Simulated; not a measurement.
# X-ray emission from the valence band of MgTe

MgTe (space group P6₃mc, No. 186), a = 4.520 Å and c = 7.330 Å. Computed with LDA (a plane-wave cutoff of 420 eV and 6 × 6 × 4 k-points); the density of states was taken on 12 × 12 × 6 k-points. Each emission line was made from the density of states around the emitting atom, broadened by 0.2 eV (Gaussian, full width), by the core hole's lifetime and by 0.05 eV more for each eV of depth, for the lifetime of the hole that is left in the band, without transition matrix elements; energies count from the valence-band top, not from the core level.

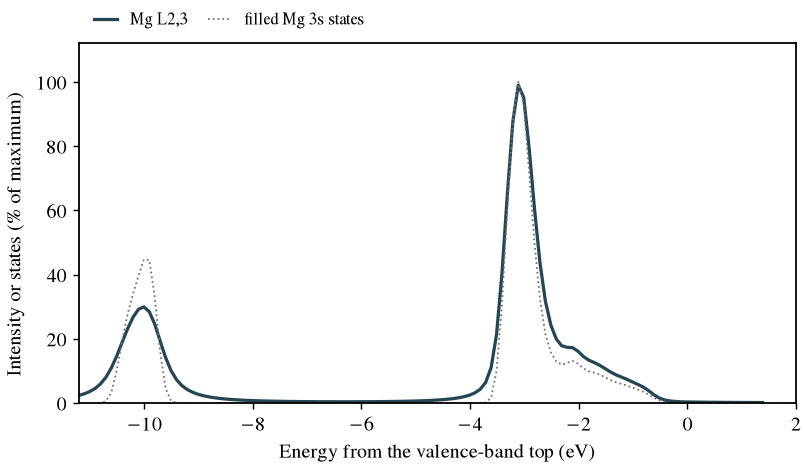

Maxima of at least 15 % of a line's height: Mg L2,3 at −10.0 eV (30 %) and −3.1 eV (100 %). Each line shows only some of the states around its own atom: Mg L2,3 the s and d states of Mg (this run's projection holds Mg 3s alone).

Spin–orbit coupling is left out; with Te it would split and shift some states.

Cost of the run (SCF, bands and DOS, LDA, MgTe, 4 atoms, k-mesh 6×6×4, cutoff 420 eV, dense mesh 12×12×6): 30 s of wall time on 2 threads of Arm Neoverse V2, shared host.
